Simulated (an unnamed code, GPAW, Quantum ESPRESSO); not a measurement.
# Bands by layer and vacuum level of monolayer T-PbI2, part 7 of 7

Wanted: the bands by layer, the work function or ionisation potential, and valence spectra of monolayer T-PbI2. Spin–orbit coupling is left out of the bands unless a step names it.

unnamed code, Quantum ESPRESSO 7.5 and GPAW 26.7.0; DFT, LDA, plane-wave PAW, default files, scalar-relativistic (the session's first sound run).

So far. Step 4 (Bands by layer): The largest force component on a free atom is 0.069 eV/Å. The relaxation held a dispersion term that this run leaves out, so the two needn't agree; the term doesn't enter the levels.

## 9. The same cell in GPAW (continued)

Level of this step: DFT, LDA, PAW datasets of GPAW, plane waves, scalar-relativistic (GPAW).

The DOS has structure finer than the step of the table below, so its rows give means over 2 eV, whole bins alone (the curve runs from -17.1 to 7.35 eV). Peaks (eV: height): -15.8: 44.1, -11.2: 8.97, -1.8: 6.71, -0.8: 10.7, 4.2: 6.66, 6.2: 6.94, 7.2: 7.04.

The DOS by E, zero at the valence-band maximum; means over each step:

| E (eV) | DOS (states/eV/cell) |
| --- | --- |
| -16 | 5.00 |
| -14 | 0 |
| -12 | 1.97 |
| -10 | 0.0314 |
| -8 | 0.621 |
| -6 | 0.379 |
| -4 | 0.0358 |
| -2 | 3.06 |
| 0 | 2.90 |
| 2 | 0.224 |
| 4 | 2.78 |
| 6 | 1.93 |

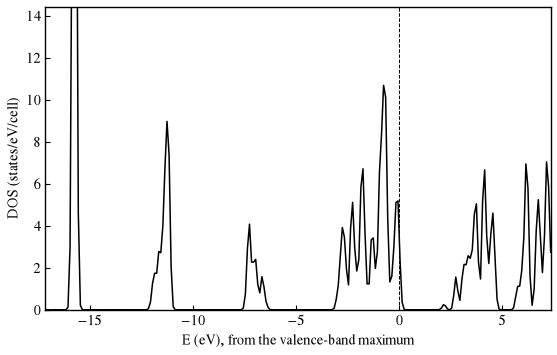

DOS against E. The peaks of deep states run off the scale.

Levels are drawn here with a half width of 0.08 eV, so heights of A(k,E) don't compare between steps with other widths.

## 10. GPAW with atomic orbitals

This step: DFT, LDA, PAW datasets of GPAW, numerical atomic orbitals (LCAO), scalar-relativistic (GPAW 26.7.0).

An atomic-orbital basis pays off in large cells; this run shows what it costs in accuracy.

Input file run.py:

```python
import json
import numpy as np
from ase import Atoms
from ase.parallel import paropen
from gpaw import GPAW, PW, FermiDirac, Mixer, MixerDif, setup_paths

atoms = Atoms(['I', 'Pb', 'I'],
              cell=[[4.631696, 0.0, 0.0], [-2.315848, 4.011166, 0.0], [0.0, 0.0, 18.718766]],
              scaled_positions=[[0.0, 0.0, 0.592935], [0.666667, 0.333333, 0.499996], [0.333333, 0.666667, 0.407056]],
              pbc=(True, True, True))
params = dict(mode='lcao',
              xc='LDA',
              kpts={'size': (6, 6, 1), 'gamma': True},
              occupations=FermiDirac(0.02),
              nbands=-9,
              maxiter=200,
              txt='gs.txt',
              basis='dzp',
              h=0.2,
              mixer=Mixer(0.05, 8, 80))
atoms.calc = calc = GPAW(**params)
atoms.get_potential_energy()
ef = calc.get_fermi_level()
nk, ns = len(calc.get_ibz_k_points()), calc.get_number_of_spins()
out = dict(free=atoms.get_potential_energy(force_consistent=True), ef=ef, nel=calc.get_number_of_electrons(), cell=atoms.cell[:], frac=atoms.get_scaled_positions(wrap=False),
           eig=[[calc.get_eigenvalues(k, s) for k in range(nk)] for s in range(ns)], forces=atoms.get_forces(apply_constraint=False))
out['v'] = calc.get_electrostatic_potential().mean(axis=(0, 1))
out['site_potential'] = calc.get_atomic_electrostatic_potentials()
dos = calc.dos(shift_fermi_level=False)
e = ef + np.arange(-30, 12, 0.05)
out['e'], out['dos'] = e - ef, dos.raw_dos(e, width=0.12)
kpts = [[0.333333, 0.333333, 0.0], [0.316667, 0.316667, 0.0], [0.3, 0.3, 0.0], [0.283333, 0.283333, 0.0], ..., [0.35, 0.3, 0.0]]  # list cut here
bands = calc.fixed_density(kpts=kpts, symmetry='off', txt='bands.txt')
out['band_e'] = [[bands.get_eigenvalues(k, s) for k in range(len(kpts))] for s in range(ns)]
bands.write('bands.gpw', mode='all')
with paropen('out.json', 'w') as f:
    json.dump(out, f, default=lambda a: a.tolist())
```

Launch:

```console
> OMP_NUM_THREADS=1 mpirun -n 8 gpaw python run.py > run.log
```

Numbers of over 12 decimals in the logs are rounded to 6 here.

What it wrote:

```text
__  _  _
 | _ |_)|_||  |
 |__||  | ||/\| - 26.7.0

units:  Angstrom and eV
cores:  8
OpenMP: True

Versions:

Paths:

Git-hashes:

OMP_NUM_THREADS: 1

Environment variables:
  GPAW_CPUPY:          False
  GPAW_DEBUG:          False
  GPAW_MPI_BACKEND:    cgpaw
  GPAW_MPI_OPTIONS:    None
  GPAW_NO_C_EXTENSION: False
  GPAW_NO_GPU_MPI:     False
  GPAW_TRACE:          False
  GPAW_USE_GPUS:       False

Input parameters:
  mode=LCAO(),
  basis={'default': 'dzp'},
  h=0.2,
  kpts=MonkhorstPack(size=(6, 6, 1), gamma=True),
  maxiter=200,
  mixer=Pulay(name='pulay', nmaxold=8, beta=0.05, weight=80, sigma=0.015, g_ss=None),
  nbands=-9,
  occupations=Occupations(name='fermi-dirac', width=0.02, fixmagmom=False),
  xc=XC(name='LDA')

       I
              Pb

         I

Atoms  # Å, Bohr magnetons
|   | symbol |         x |        y |         z |    initial magnetic moments |
|---|--------|-----------|----------|-----------|-----------------------------|
| 0 |      I |  0.000000 | 0.000000 | 11.099012 | ( 0.0000,  0.0000,  0.0000) |
| 1 |     Pb |  2.315850 | 1.337054 |  9.359308 | ( 0.0000,  0.0000,  0.0000) |
| 2 |      I | -0.000002 | 2.674112 |  7.619586 | ( 0.0000,  0.0000,  0.0000) |

Unit cell  # Å
| periodic |         x |        y |         z |   lengths |     angles |
|----------|-----------|----------|-----------|-----------|------------|
|      yes |  4.631696 | 0.000000 |  0.000000 |  4.631696 |  90.000000 |
|      yes | -2.315848 | 4.011166 |  0.000000 |  4.631696 |  90.000000 |
|      yes |  0.000000 | 0.000000 | 18.718766 | 18.718766 | 120.000002 |

Number of symmetries: 1
Symmetry operations  # r_c * U_cc + t_c -> r_c
|   | kind |            matrix            |
|---|------|------------------------------|
| 0 |  E   |  1, 0, 0,  0, 1, 0,  0, 0, 1 |

BZ-sampling:
  Number of BZ points: 36
  Number of IBZ points: 20

  Monkhorst-Pack size: [6, 6, 1]
  Monkhorst-Pack shift: [0.083333, 0.083333, 0.0]

K-points  # in reciprocal-cell coordinates
|     |                                coordinates |     weight |
|-----|--------------------------------------------|------------|
|   0 | (  0.00000000,   0.00000000,   0.00000000) | 0.02777778 |
|   1 | (  0.00000000,   0.16666667,   0.00000000) | 0.05555556 |
|   2 | (  0.00000000,   0.33333333,   0.00000000) | 0.05555556 |
|   3 | (  0.00000000,   0.50000000,   0.00000000) | 0.02777778 |
|   4 | (  0.16666667,  -0.33333333,   0.00000000) | 0.05555556 |
|   5 | (  0.16666667,  -0.16666667,   0.00000000) | 0.05555556 |
|   6 | (  0.16666667,   0.00000000,   0.00000000) | 0.05555556 |
|   7 | (  0.16666667,   0.16666667,   0.00000000) | 0.05555556 |
|   8 | (  0.16666667,   0.33333333,   0.00000000) | 0.05555556 |
|   9 | (  0.16666667,   0.50000000,   0.00000000) | 0.05555556 |
| ... |                                            |            |
[...]
basis functions: 49
Spin-components: 1 (collinear spins)
Bands:           23
Projectors:      16
Spin-degeneracy: 2
Datatype:        <class 'complex'>

  Storage: CPU
  Wave functions: 360_640 bytes (45_080 per core)

Parallelization:
  kpt:    4
  domain: 2
  band:   1

Density:
  Valence electrons: 28.0
  Components: 1
  Grid points: [20 20 92]
  Charge: 0.0  # |e|

Potential:
  Grid points: [20 20 92]

species:
  I:
    name:    Iodine
    Z:       53.0
    valence: 7
    core:    46
    charge:  0.0  # [|e|]
    file:    I.LDA.gz
    compensation charges:
      type: gauss
      rc: 0.37  # [Å]
      lmax: 2
    cutoffs:
      filter: 2.06  # [Å]
      core: 2.90  # [Å]
    projectors
    | kind |    occ | energy [eV] | rcut [Å] |
    |------|--------|-------------|----------|
    |   5s |  2.000 |     -17.626 |    1.164 |
    |   5p |  5.000 |      -7.241 |    1.164 |
    |    s |        |       9.585 |    1.164 |
    |    p |        |      19.970 |    1.164 |
    |    d |        |       0.000 |    1.164 |

    LCAO basis set for I:
      Name: dzp
      File: I.dzp.basis.gz
      Number of radial functions: 5
      Number of spherical harmonics: 13
        l=0, rc=5.8750 Bohr: 5s-sz confined orbital
        l=1, rc=7.5156 Bohr: 5p-sz confined orbital
        l=0, rc=3.3125 Bohr: 5s-dz split-valence wave
        l=1, rc=4.3750 Bohr: 5p-dz split-valence wave
        l=2, rc=7.5156 Bohr: d-type Gaussian polarization
      Number of RI-basis functions 0

  Pb:
    name:    Lead
    Z:       82.0
    valence: 14
    core:    68
    charge:  0.0  # [|e|]
    file:    Pb.LDA.gz
    compensation charges:
      type: gauss
      rc: 0.38  # [Å]
      lmax: 2
    cutoffs:
      filter: 2.36  # [Å]
      core: 2.43  # [Å]
    projectors
    | kind |    occ | energy [eV] | rcut [Å] |
    |------|--------|-------------|----------|
    |   6s |  2.000 |     -12.249 |    1.259 |
    |   6p |  2.000 |      -3.713 |    1.275 |
    |   5d | 10.000 |     -21.326 |    1.217 |
    |    s |        |      14.962 |    1.259 |
    |    p |        |      23.498 |    1.275 |
    |    d |        |       5.885 |    1.217 |

    LCAO basis set for Pb:
      Name: dzp
      File: Pb.dzp.basis.gz
      Number of radial functions: 7
      Number of spherical harmonics: 23
        l=0, rc=6.8438 Bohr: 6s-sz confined orbital
[...]
|  19 | (  0.50000000,   0.50000000,   0.00000000) | 0.02777778 |

basis functions: 49
Spin-components: 1 (collinear spins)
Bands:           23
Projectors:      16
Spin-degeneracy: 2
Datatype:        <class 'complex'>

  Storage: CPU
  Wave functions: 360_640 bytes (45_080 per core)

Parallelization:
  kpt:    4
  domain: 2
  band:   1

Density:
  Valence electrons: 28.0
  Components: 1
  Grid points: [20 20 92]
  Charge: 0.0  # |e|

Potential:
  Grid points: [20 20 92]

species:
  I:
    name:    Iodine
    Z:       53.0
    valence: 7
    core:    46
    charge:  0.0  # [|e|]
    file:    I.LDA.gz
    compensation charges:
      type: gauss
      rc: 0.37  # [Å]
      lmax: 2
    cutoffs:
      filter: 2.06  # [Å]
      core: 2.90  # [Å]
    projectors
    | kind |    occ | energy [eV] | rcut [Å] |
    |------|--------|-------------|----------|
    |   5s |  2.000 |     -17.626 |    1.164 |
    |   5p |  5.000 |      -7.241 |    1.164 |
    |    s |        |       9.585 |    1.164 |
    |    p |        |      19.970 |    1.164 |
    |    d |        |       0.000 |    1.164 |

    LCAO basis set for I:
      Name: dzp
      File: I.dzp.basis.gz
      Number of radial functions: 5
      Number of spherical harmonics: 13
        l=0, rc=5.8750 Bohr: 5s-sz confined orbital
        l=1, rc=7.5156 Bohr: 5p-sz confined orbital
        l=0, rc=3.3125 Bohr: 5s-dz split-valence wave
        l=1, rc=4.3750 Bohr: 5p-dz split-valence wave
        l=2, rc=7.5156 Bohr: d-type Gaussian polarization
      Number of RI-basis functions 0

  Pb:
    name:    Lead
    Z:       82.0
    valence: 14
    core:    68
    charge:  0.0  # [|e|]
    file:    Pb.LDA.gz
    compensation charges:
      type: gauss
      rc: 0.38  # [Å]
      lmax: 2
    cutoffs:
      filter: 2.36  # [Å]
      core: 2.43  # [Å]
    projectors
    | kind |    occ | energy [eV] | rcut [Å] |
    |------|--------|-------------|----------|
    |   6s |  2.000 |     -12.249 |    1.259 |
    |   6p |  2.000 |      -3.713 |    1.275 |
    |   5d | 10.000 |     -21.326 |    1.217 |
    |    s |        |      14.962 |    1.259 |
    |    p |        |      23.498 |    1.275 |
    |    d |        |       5.885 |    1.217 |

    LCAO basis set for Pb:
      Name: dzp
      File: Pb.dzp.basis.gz
      Number of radial functions: 7
      Number of spherical harmonics: 23
        l=0, rc=6.8438 Bohr: 6s-sz confined orbital
        l=1, rc=9.8125 Bohr: 6p-sz confined orbital
        l=2, rc=4.5156 Bohr: 5d-sz confined orbital
        l=0, rc=3.9062 Bohr: 6s-dz split-valence wave
        l=1, rc=5.8750 Bohr: 6p-dz split-valence wave
        l=2, rc=2.7969 Bohr: 5d-dz split-valence wave
        l=2, rc=9.8125 Bohr: d-type Gaussian polarization
      Number of RI-basis functions 0

Reference energy: -953737.904088  # eV

eigensolver:
  <gpaw.new.lcao.eigensolver.LCAOEigensolver object at 0xf7eacc15af0>
density mixing:
  Pulay-Mixer
  Linear mixing parameters: 0.05
  Old densities: 8
  Fourier metric: weight=80, sigma=0.015

occupation numbers:
  Fermi-Dirac:
    width: 0.0200  # eV

FastPoissonSolver using
    Stencil: 8*3+1=25 point O(h^6) finite-difference Laplacian
    FFT axes: [np.int64(0), np.int64(1), np.int64(2)]
    FST axes: []

xc functional:
  name: None
interpolation: tri-quintic # 5. degree polynomial

convergence criteria:
- Maximum [total energy] change in last 3 cyles: 0.0005 eV / valence electron
- Maximum integral of absolute [dens]ity change: 0.0001 electrons / valence electron
- Maximum integral of absolute [eigenst]ate change: 4e-08 eV^2 / valence electron
maximum number of iterations: 200

SCF iterations
|iter     |      energy | eigst |  dens |
|---------|-------------|-------|-------|
|iter:   1|   -9.135398 |      c|       |
|iter:   2|   -9.115674 |      c| -1.56 |
|iter:   3|   -9.049701 |      c| -1.59 |
|iter:   4|   -9.043060 |      c| -1.86 |
|iter:   5|   -9.040769c|      c| -2.30 |
|iter:   6|   -9.039737c|      c| -2.46 |
|iter:   7|   -9.039734c|      c| -3.47 |
|iter:   8|   -9.039723c|      c| -3.72 |
|iter:   9|   -9.039723c|      c| -4.13c|

Converged in 9 steps
Energy contributions relative to reference atoms: (reference = -953737.904088)

Energy contributions:
  Kinetic:          15.050811
  Coulomb:         -14.580934
  Zero:              0.023013
  External:          0.000000
  Xc:               -9.532613
  Entropy:          -0.000000
  Spinorbit:         0.000000
  ----------------------------
  Free energy:      -9.039723
  Extrapolated:     -9.039723

dipole moment: (-10.860455, -20.041021, 0.000025)  # |e|*Ang

Fermi level: -1.677
Eigenvalues  # (at kpt = [0.000, 0.000, 0.000])
| band index |      eig [eV] | occ [0-2] |
|------------|---------------|-----------|
|          0 |       -19.069 |     2.000 |
|        ... |               |           |
|          6 |       -14.573 |     2.000 |
|          7 |        -9.734 |     2.000 |
|          8 |        -4.200 |     2.000 |
|          9 |        -4.200 |     2.000 |
|         10 |        -4.034 |     2.000 |
|         11 |        -3.942 |     2.000 |
|         12 |        -3.942 |     2.000 |
|         13 |        -3.641 |     2.000 |
|         14 |        -0.953 |     0.000 |
[...]
|         18 |         8.382 |     0.000 |
|         19 |         8.382 |     0.000 |
|         20 |         8.397 |     0.000 |
|         21 |         8.871 |     0.000 |
|         22 |         8.871 |     0.000 |

Gap: 2.264 eV
Transition (v -> c):
  (s=0, k=14, n=13, [0.33, 0.33, 0.00]) -> (s=0, k=0, n=14, [0.00, 0.00, 0.00])
Direct/indirect transitions are different
Direct gap: 2.689 eV
Transition at: (s=0, k=0, n=13, [0.00, 0.00, 0.00])

Forces  # eV/Ang
|        x |        y |        z |
|----------|----------|----------|
|  0.00025 | -0.00014 |  0.17330 |  # I    0
| -0.00000 |  0.00000 | -0.00278 |  # Pb   1
| -0.00023 |  0.00013 | -0.15047 |  # I    2


Max RSS: 249.105  # MiB
```

This step gave:

```
free energy                                                         : -9.040 eV
Fermi energy                                                        : -1.677 eV
gap on the k-mesh                                                   : 2.264 eV
ionisation potential, upper face                                    : 6.295 eV
upper vacuum level less the lowest empty level (Kohn–Sham affinity) : 4.032 eV
ionisation potential, lower face                                    : 6.295 eV
```

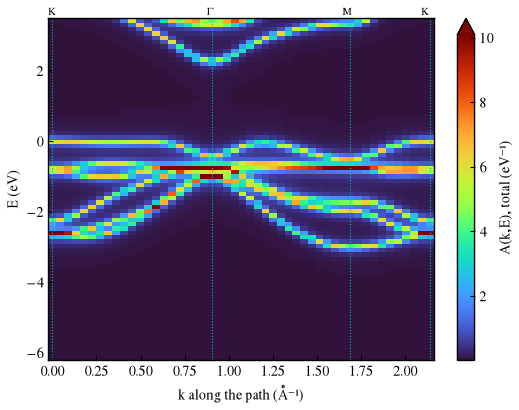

A(k,E), total over k along the path and E. Zero: valence-band maximum.

Peaks of A(k,E) at the labelled points: for each region the eleven nearest the zero at most, each over 6 % of that point's highest, and the highest may be left out; weight and spread sum the levels within three half widths or 0.3 eV, so near peaks share levels. Peaks of the spectral function, the first 40 of 45 rows:

| point | weight on | E (eV) | A (1/eV) | weight near the peak | rms spread of levels (eV) |
| --- | --- | --- | --- | --- | --- |
| K | total | -2.62 | 12.4 | 2 | 0 |
| K | total | -2.26 | 6.49 | 1 | 0 |
| K | total | -0.82 | 12.33 | 2 | 0 |
| K | total | 0 | 6.421 | 1 | 0 |
| K | top | -2.62 | 3.431 | 0.552 | 0 |
| K | top | -2.26 | 2.297 | 0.357 | 0 |
| K | top | -0.82 | 4.259 | 0.691 | 0 |
| K | top | 0 | 2.282 | 0.356 | 0 |
| K | middle | -2.62 | 2.545 | 0.414 | 0 |
| K | middle | -0.82 | 0.987 | 0.16 | 0 |
| K | middle | 0 | 0.927 | 0.145 | 0 |
| Γ | total | -0.98 | 13.76 | 5 | 0.116 |
| Γ | total | -0.72 | 14.58 | 6 | 0.19 |
| Γ | total | -0.42 | 6.863 | 1 | 0 |
| Γ | total | 2.26 | 6.346 | 1 | 0 |
| Γ | total | 3.36 | 12.75 | 2 | 0 |
| Γ | top | -0.98 | 4.45 | 1.662 | 0.118 |
| Γ | top | -0.72 | 5.144 | 1.882 | 0.174 |
| Γ | top | -0.42 | 1.576 | 0.22 | 0 |
| Γ | top | 2.26 | 1.402 | 0.221 | 0 |
| Γ | top | 3.36 | 1.65 | 0.258 | 0 |
| Γ | middle | -0.98 | 1.593 | 0.475 | 0.109 |
| Γ | middle | -0.82 | 1.151 | 0.475 | 0.109 |
| Γ | middle | -0.74 | 0.983 | 0.475 | 0.109 |
| Γ | middle | -0.42 | 1.66 | 0.255 | 0 |
| Γ | middle | 2.26 | 0.868 | 0.135 | 0 |
| Γ | middle | 3.36 | 6.37 | 1 | 0 |
| M | total | -3 | 6.391 | 1 | 0 |
| M | total | -1.98 | 6.42 | 2 | 0.136 |
| M | total | -1.7 | 6.628 | 2 | 0.136 |
| M | total | -0.74 | 12.74 | 3 | 0.109 |
| M | total | -0.5 | 6.943 | 3 | 0.109 |
| M | total | 3.36 | 6.158 | 1 | 0 |
| M | top | -3 | 1.758 | 0.275 | 0 |
| M | top | -1.98 | 1.751 | 0.561 | 0.136 |
| M | top | -1.7 | 1.912 | 0.561 | 0.136 |
| M | top | -0.74 | 4.359 | 0.997 | 0.107 |
| M | top | -0.5 | 2.171 | 0.997 | 0.107 |
| M | top | 3.36 | 1.217 | 0.198 | 0 |
| M | middle | -3 | 1.211 | 0.19 | 0 |

From the valence-band maximum. Planar mean, electrostatic potential against z:

| z (Å) | planar mean, electrostatic potential (eV) |
| --- | --- |
| 0 | 6.30 |
| 2 | 6.30 |
| 4 | 6.30 |
| 6 | 6.05 |
| 8 | -5.47 |
| 10 | -2.00 |
| 12 | 3.53 |
| 14 | 6.29 |
| 16 | 6.30 |
| 18 | 6.30 |

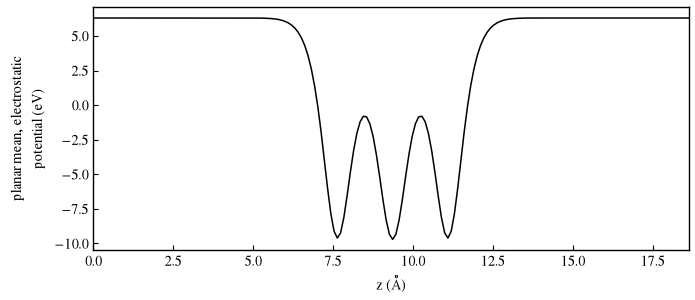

Planar mean, electrostatic potential, plotted against z.

The DOS has structure finer than the step of the table below, so its rows give means over 1 eV, whole bins alone (the curve runs from -17.2 to 7.99 eV). Peaks (eV: height): -15.8: 43.0, -11.2: 9.17, -1.8: 6.85, -0.7: 12.3, 4.3: 6.52.

DOS against E, zero at the valence-band maximum; means over each step:

| E (eV) | DOS (states/eV/cell) |
| --- | --- |
| -16 | 10.00 |
| -15 | 0.00266 |
| -14 | 0 |
| -13 | 0 |
| -12 | 1.12 |
| -11 | 2.88 |
| -10 | 0 |
| -9 | 0 |
| -8 | 0.0802 |
| -7 | 1.89 |
| -6 | 0.0322 |
| -5 | 0 |
| -4 | 0 |
| -3 | 1.37 |
| -2 | 3.46 |
| -1 | 5.19 |
| 0 | 1.98 |
| 1 | 0 |
| 2 | 0.0552 |
| 3 | 1.26 |
| 4 | 3.44 |
| 5 | 1.25 |
| 6 | 0 |

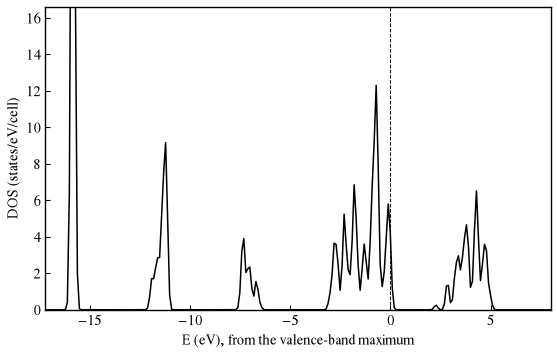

DOS, plotted against E. The peaks of deep states run off the scale.

Levels are drawn here with a half width of 0.05 eV, so heights of A(k,E) don't compare between steps with other widths.

## 11. One cell, several programs

Each program ran the same cell and functional with its own potentials and basis. Levels are from each run's zero of energy. The LCAO run uses a double-zeta polarised basis, which isn't converged: its levels can miss those of plane waves by tenths of an eV or more, filled ones included.

| quantity | unnamed code | QE | GPAW | GPAW LCAO |
| --- | --- | --- | --- | --- |
| ionisation potential, upper face (eV) | 6.56 | 6.57 | 6.55 | 6.30 |
| level at K (eV) | -2.57 | - | -2.59 | -2.61 |
| level at K (eV) | -2.21 | - | -2.24 | -2.27 |
| level at K (eV) | -0.80 | - | -0.82 | -0.81 |
| level at K (eV) | 0.00 | - | 0.00 | 0.00 |
| level at Γ (eV) | -0.96 | - | -0.98 | -0.98 |
| level at Γ (eV) | -0.85 | - | -0.87 | -0.82 |
| level at Γ (eV) | -0.68 | - | -0.70 | -0.73 |
| level at Γ (eV) | -0.48 | - | -0.48 | -0.42 |
| level at M (eV) | -1.68 | - | -1.70 | -1.70 |
| level at M (eV) | -0.73 | - | -0.74 | -0.73 |
| level at M (eV) | -0.69 | - | -0.70 | -0.73 |
| level at M (eV) | -0.54 | - | -0.54 | -0.50 |

## 12. Summary of results

```
ionisation potential          : 6.56 eV
electron affinity (Kohn–Sham) : 4.35 eV
```

In words: The valence top of monolayer T-PbI2 lies 6.56 eV below the vacuum and the lowest empty level 4.35 eV. The gap on the path is indirect, from K to Γ. At 21.2 eV the valence spectrum has its highest listed peaks within 9.75 eV at 0.1 eV (I 5p), 0.7 eV (I 5p), 1.8 eV (I 5p) and 2.2 eV (I 5p). At 1486.7 eV the valence spectrum has its highest listed peaks within 13 eV at 0.1 eV (I 5p), 0.7 eV (I 5p), 1.7 eV (I 5p), 2.2 eV (I 5p) and 11.3 eV (I 5s), and the deeper Pb 5d line at 15.7 eV is higher still (without the spin–orbit splitting that a measurement shows). The shell named is the one with most of the intensity, cross sections included, not always the one with most states there. The plane-wave programs agree on the ionisation potential, upper face to 0.02 eV. Over the 12 levels in this table, those of GPAW differ from the unnamed code's by 0.014 eV on average and 0.023 eV at most, matching each to the nearest level within 0.3 eV. Over the 12 levels in this table, those of GPAW LCAO differ from the unnamed code's by 0.032 eV on average and 0.055 eV at most, matching each to the nearest level within 0.3 eV. The structure comes from a computed Materials Project entry, not from a measurement. The in-plane lattice is the parent's, not this functional's own, and band edges are sensitive to such strain. Semilocal functionals put filled localised shells such as Pb 5d too near the top of the filled states. Spin–orbit coupling is left out, which matters for the heavy atoms here. The affinity uses the Kohn–Sham gap, which is too small, so the true affinity is lower and the true ionisation potential usually higher.

[Logs are printed without paths, hosts, clocks, repeated set-up lines and the standing remarks that a program may print on its own settings, such as how far it seeks lower states.]

[Hosts, paths, dates, database ids (printed as entryN), source tags and the programs' standing remarks are cut or masked in the printed files.]

[Maps of the electrostatic potential energy from the unnamed code leave out the sawtooth potential of an applied field or a dipole correction, so their vacuum need not be flat; work functions include it.]
